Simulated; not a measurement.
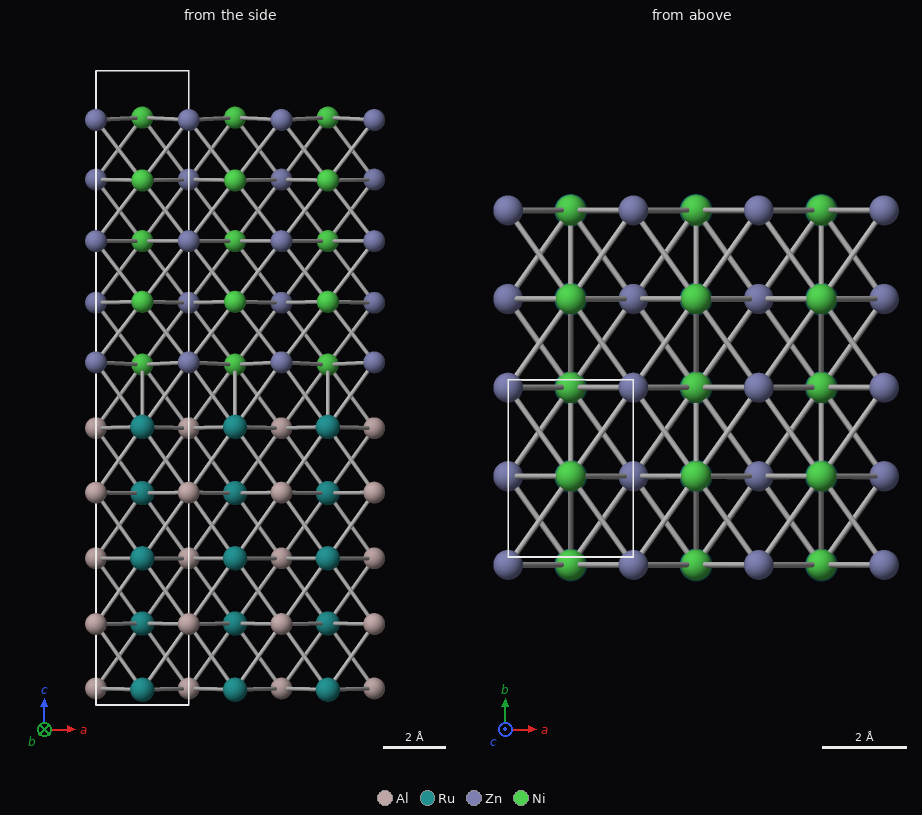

A ball-and-stick picture of a periodic stack of two materials, seen from the side and from above; the box is the simulation cell in a reduced setting, and 3×2 cells are drawn in the plane (a layer on the cell's face shows at both ends).

> Describe the two parts of the stack.

AlRu (1 1 0) (Pm-3m, 10 atoms) and ZnNi (1 1 0) (Pm-3m, 10 atoms).

> Give the in-plane cell and the period of the stack.

The in-plane vectors are 3.00 and 4.25 Å long, those of AlRu, to which ZnNi is strained; the stack repeats after 20.5 Å.

The atoms and the stacking vector were relaxed with DFT PBE, scalar-relativistic, plane waves, PAW, the in-plane cell held. The two parents, named as they started, are listed structures, not always the stable forms, and thin layers can change their stacking on relaxation.

Cost: the PBE cell relaxation behind this (20 atoms in its input) took 7.9 min (wall time) on 4 threads of Intel Xeon Platinum 8488C (Sapphire Rapids), with a peak memory of 2.5 GiB. The host was shared, and the program was a development build.
